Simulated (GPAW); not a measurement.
# Band structure of ZrB₂

ZrB₂, hexagonal, space group P6/mmm (No. 191), with a = 3.170 Å and c = 3.533 Å. These bands were taken from a PBE calculation by GPAW (a plane-wave cutoff of 500 eV and 12 × 12 × 10 k-points). Dots are the computed points. Zero is the Fermi level.

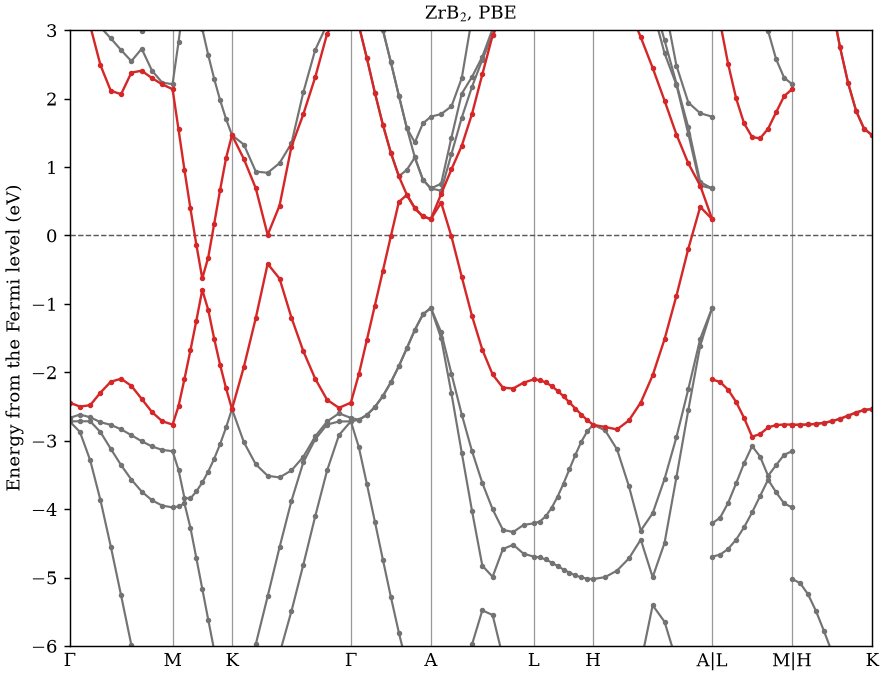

There is no gap: two bands pass through the Fermi level on the path. The lowest of them runs from −2.94 eV between M and L (about 50 % of the way from M) to 0.59 eV between A and Γ (about 30 % of the way from A). Another, higher up, runs from −0.63 eV between K and M (about 50 % of the way from K) to 3.99 eV at H.

Cost of the run (GPAW, SCF and bands, PBE, ZrB2, 3 atoms, k-mesh 12×12×10, cutoff 500 eV, dense mesh 18×18×14): 89 s of wall time on 4 MPI ranks of Arm Neoverse V2, shared host.
